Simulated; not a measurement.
# Cost against accuracy in the optics of SiC (Moissanite)

How far do the settings move the optical read-outs of SiC (Moissanite)?

Program: an electronic-structure code. Level of theory: DFT, PBE, plane-wave PAW, default files, scalar-relativistic, independent-particle optical response without local fields. Results are calculated unless marked as measured.

### Step 1. Starting point

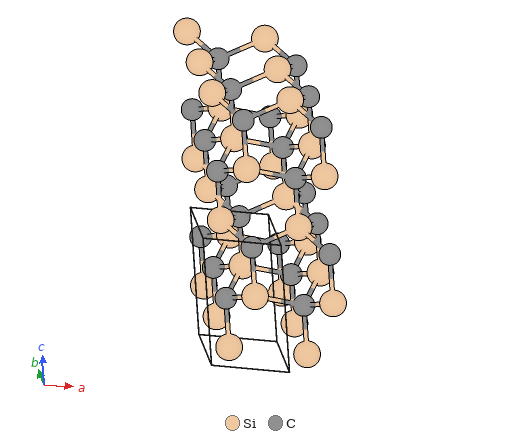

The cell as given, slightly off an axis (silicon light orange, carbon grey). 2×3×2 cells are drawn. Some periodic images of atoms are drawn too.

### Step 2. Spectrum

With the density converged, the vertical transitions are summed over the zone.

File input.yaml:

```yaml
crystal:
  lattice:
    - [3.076, 0.0, 0.0]
    - [-1.538, 2.663894142, 0.0]
    - [0.0, 0.0, 5.048]
  atoms:
    - { symbol: Si, position: [0.6666666667, 0.3333333333, 0.5] }
    - { symbol: Si, position: [0.3333333333, 0.6666666667, 0.0] }
    - { symbol: C, position: [0.6666666667, 0.3333333333, 0.885] }
    - { symbol: C, position: [0.3333333333, 0.6666666667, 0.385] }
kpoints:
  mp_grid: { grid: [8, 8, 5] }
scf:
  occupations: { method: fixed }
hamiltonian:
  xc: pbe
  pseudopotentials: { kind: paw }
output:
  optics:
    e_range: [0, 20]
    de: 0.05
    sigma: 0.1
    nscf_kmesh: { grid: [12, 12, 6] }
    bands: { spectra_wanted_up_to: 20 }
```

Run with:

```console
> dft run input.yaml --threads 4 --pin off --max-ram 8192MiB --backend cpu --events-out ev --progress --plain --runs-dir out
```

Numbers of over 12 decimals in the logs are rounded to 6 here.

Output:

```text
[...]
Crystal: 4 atoms, lattice volume = 41.364 Å³
Basis set: ecut = 420 eV, 785 PW (Γ)
Bands: 12, of which v1, the nominal top of the filled ones, is band 8 counted from 1 (7 counted from 0)
[...]
Space group: P63mc (ITA 186), of the structure as read, at distance tolerance 3.5e-5 Å
k-points: 30 of 320 (time reversal used)
[...]
preconditioner: auto → none  [insulator: Δε(μ)=2.555 eV  Ē_g=11.913 eV  n_scr=2 (ndim 8)  ℏωp=23.1 eV  f_vac=0.000  ε∞_Penn≈4.8]
[...]
SCF 1 converged in 7 iterations: F = -1774.264962 eV  dr2 = 3.60e-12
[...]
SCF converged after 7 iterations
Free energy (F): -1774.264962 eV
[...]
Fermi energy:    9.784197 eV
[...]
(head of the table of spectra)
# eps_inf(xx yy zz) = 7.107004 7.107004 7.666307
# eps_inf_bands = all
# eps_inf_summed_bands(xx yy zz) = 7.079629 7.079629 7.639132
# eps_inf_completed(xx yy zz) = 7.107004 7.107004 7.666307
# k_sum = mesh_cells
# eps2_relative_error = 0.0005
# eps_inf_relative_error = 0.0037
# f_sum_n_eff(xx yy zz) = 13.545639 13.545639 13.464410 of n_electrons = 16.000000
# f_sum_n_eff_momentum_only(xx yy zz) = 15.789522 15.789522 15.806594
# n_bands = 31
# n_bands_set_by = photon_energy
# valid_up_to_ev = 27.462292
# evaluated_top_ev = 46.450000
# all_electron_strengths = true
# band_completion = completed
# lanczos_steps = 8
# wanted_up_to_ev = 20.000000
# change_inside_cells = 0.0010 (estimated)
```

The job ended after 21 s (4 threads of Arm Neoverse V1, shared host; peak memory 0.68 GiB).

This step gave:

- electronic dielectric constant ε∞, mean over x, y and z (by symmetry where fewer were run): 7.293
- absorption onset, first axis (α over 10⁴ cm⁻¹, or the direct gap if that lies higher): 4.678 eV
- main peak of Im epsilon, first axis: 6.505 eV
- least direct gap on the mesh: 4.079 eV
- bands summed: 31
- spectra valid up to: 27.46 eV
- program's estimate of the k-sum error in Im epsilon: 0.05 %
- electrons in the f-sum: 13.55

The Im ε has structure finer than the step of the table below, so its rows give means over 2 eV, whole bins alone (the curve runs from 0 to 20 eV). Peaks (eV: height): E ∥ x or y 6.5: 21.8; E ∥ z 6.5: 22.0, 7.3: 19.3.

Im ε against photon energy; means over each step:

```csv
photon energy (eV),E ∥ x or y,E ∥ z
2,0,0
4,0.130,0.863
6,12.8,14.8
8,12.6,12.6
10,6.38,5.37
12,2.91,2.75
14,1.47,1.36
16,0.783,0.712
18,0.436,0.448
```

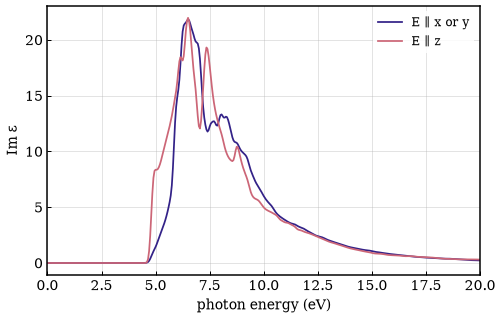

Im ε, plotted against photon energy.

### Step 3. Static response with local fields, r2SCAN

Perturbation theory gives the static response with local fields and the functional's kernel, and it needs no empty bands.

This step: DFT, r2SCAN, plane-wave PAW, default files, scalar-relativistic, static field response by perturbation theory with local fields.

input.yaml: that of step 2 with these lines changed.

```diff
@@ -15,10 +15,4 @@
 hamiltonian:
-  xc: pbe
+  xc: r2scan
   pseudopotentials: { kind: paw }
-output:
-  optics:
-    e_range: [0, 20]
-    de: 0.05
-    sigma: 0.1
-    nscf_kmesh: { grid: [12, 12, 6] }
-    bands: { spectra_wanted_up_to: 20 }
+dielectric: {}
```

Output:

```text
[...]
Crystal: 4 atoms, lattice volume = 41.364 Å³
Basis set: ecut = 500 eV, 1099 PW (Γ), exchange–correlation on 96×96×160 points (64 copies of the dense FFT grid, shifted against one another)
Bands: 12, of which v1, the nominal top of the filled ones, is band 8 counted from 1 (7 counted from 0)
[...]
k-points: 93 of 320 (irreducible under 2 space group operations, time reversal used)
[...]
SCF 1 converged in 8 iterations: F = -1782.613777 eV  dr2 = 8.20e-11
[...]
DFPT response loops at Γ: preconditioner auto → none (the input reference at scf.mixing.eps_inf says where Resta's filter doesn't serve); β = 0.50; Broyden in place of MSR1
[...]
Bands: 9, of which v1, the nominal top of the filled ones, is band 8 counted from 1 (7 counted from 0)
k-points: 60 of 384 (irreducible under 4 space group operations, time reversal used)
[...]
SCF 1 converged in 3 iterations: F = -1782.609756 eV  dr2 = 4.08e-8
[...]
SCF converged after 8 iterations
Free energy (F): -1782.613777 eV
[...]
Fermi energy:    9.685159 eV
[...]
ε∞ (high-frequency dielectric tensor):
[...]
solved inside a basis spanned on kpoints, on 8×8×6 k-points, its susceptibility summed on 16×16×8: ε∞ is read to err by 3.5e-2, Z* by 2.6e-2 e (field_mesh: kpoints solves on kpoints); Z* is corrected for what the basis lacks
```

The job ended after 32 s (4 threads; peak memory 0.76 GiB).

Numbers from this step:

| Quantity | Value |
| --- | --- |
| electronic dielectric constant ε∞, mean over x, y and z (by symmetry where fewer were run) | 6.607 |

ε∞ with local fields:

```
6.43 0.00 0.00
0.00 6.43 0.00
0.00 0.00 6.96
```

Diagonal elements. Born, by row:

```csv
atom,Z*xx (e),Z*yy (e),Z*zz (e)
Si1,2.689,2.689,2.923
Si2,2.689,2.689,2.923
C3,-2.689,-2.689,-2.923
C4,-2.689,-2.689,-2.923
```

The principal values of the ε∞ with local fields are 6.43, 6.43 and 6.96.

### Step 4. Norm-conserving files

Norm-conserving potentials need a higher cutoff and treat the core region otherwise than PAW, so they check the potentials.

This step: DFT, PBE, plane waves, norm-conserving files, scalar-relativistic, independent-particle optical response without local fields.

input.yaml: that of step 3 with these lines changed.

```diff
@@ -15,4 +15,10 @@
 hamiltonian:
-  xc: r2scan
-  pseudopotentials: { kind: paw }
-dielectric: {}
+  xc: pbe
+  pseudopotentials: { kind: nc }
+output:
+  optics:
+    e_range: [0, 20]
+    de: 0.05
+    sigma: 0.1
+    nscf_kmesh: { grid: [12, 12, 6] }
+    bands: { spectra_wanted_up_to: 20 }
```

Output:

```text
[...]
Crystal: 4 atoms, lattice volume = 41.364 Å³
Basis set: ecut = 1115.666836 eV, 3465 PW (Γ)
Bands: 12, of which v1, the nominal top of the filled ones, is band 8 counted from 1 (7 counted from 0)
[...]
k-points: 30 of 320 (time reversal used)
[...]
SCF 1 converged in 7 iterations: F = -559.063082 eV  dr2 = 4.39e-8
[...]
SCF converged after 7 iterations
Free energy (F): -559.063082 eV
[...]
Fermi energy:    9.802900 eV
[...]
(head of the table of spectra)
# eps_inf(xx yy zz) = 7.103210 7.103210 7.664800
# eps_inf_bands = all
# eps_inf_summed_bands(xx yy zz) = 7.078518 7.078518 7.640173
# eps_inf_completed(xx yy zz) = 7.103210 7.103210 7.664800
# k_sum = mesh_cells
# eps2_relative_error = 0.0005
# eps_inf_relative_error = 0.0037
# f_sum_n_eff(xx yy zz) = 13.448301 13.448301 13.390280 of n_electrons = 16.000000
# f_sum_n_eff_momentum_only(xx yy zz) = 15.564584 15.564584 15.534870
# n_bands = 31
# n_bands_set_by = photon_energy
# valid_up_to_ev = 27.471404
# evaluated_top_ev = 46.500000
# band_completion = completed
# lanczos_steps = 13
# wanted_up_to_ev = 20.000000
# change_inside_cells = 0.0009 (estimated)
```

Run time: 30 s. Hardware: 4 threads; peak memory 0.89 GiB; 2 min of CPU time.

Numbers from this step:

```
electronic dielectric constant ε∞, mean over x, y and z (by symmetry where fewer were run) : 7.290
absorption onset, first axis (α over 10⁴ cm⁻¹, or the direct gap if that lies higher)      : 4.671 eV
main peak of Im epsilon, first axis                                                        : 6.503 eV
least direct gap on the mesh                                                               : 4.069 eV
spectra valid up to                                                                        : 27.47 eV
electrons in the f-sum                                                                     : 13.45
```

The runs together, line E ∥ x or y. The Im ε, E ∥ x or y by photon energy; read off at these points:

```csv
photon energy (eV),base run,norm-conserving files
4.0,0,0
6.0,14.8,15.0
6.5,21.8,21.9
8.0,13.3,13.3
10.0,6.00,5.95
12.0,2.90,2.87
14.0,1.42,1.41
16.0,0.776,0.771
18.0,0.424,0.422
20.0,0.232,0.232
```

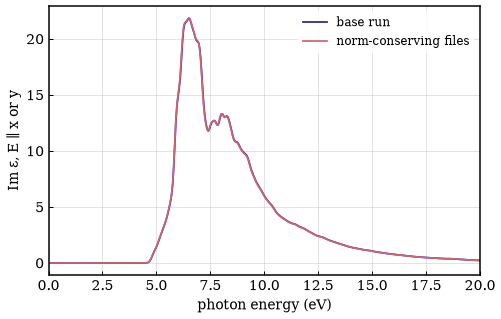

Im ε, E ∥ x or y, plotted against photon energy.

ε∞ stays at 7.29, the least direct gap goes from 4.08 to 4.07 eV, the onset hardly moves (4.678 to 4.671 eV) and the main peak stays at 6.50 eV, at 1.5 times the base run's time.

### Step 5. Summary of results

```
electronic dielectric constant ε∞, mean over x, y and z (by symmetry where fewer were run) (independent particles)                     : 7.29
absorption onset, first axis (α over 10⁴ cm⁻¹, or the direct gap if that lies higher)                                                  : 4.68 eV
main peak of Im epsilon, first axis                                                                                                    : 6.50 eV
electronic dielectric constant ε∞, mean over x, y and z (by symmetry where fewer were run) (static response with local fields, r2SCAN) : 6.61
```

What this shows: ε∞ changes by under 1 % in “norm-conserving files”. The absorption coefficient passes 10⁴ cm⁻¹ only at 4.68 eV, 0.60 eV above the least direct gap: the lowest transitions are weak or forbidden for this polarisation, or few states take part. In the base spectrum excitons and phonon-assisted transitions are missing, and so are local fields; PBE gaps are as a rule too small, which pulls the onset down and ε∞ up. In the base run ε includes the program's bounded estimate of what the bands above those summed add.

[Logs are printed without paths, hosts, clocks, repeated set-up lines and the standing remarks that a program may print on its own settings, such as how far it seeks lower states.]

[Hosts, paths, dates, database ids (printed as entryN), source tags and the programs' standing remarks are cut or masked in the printed files.]
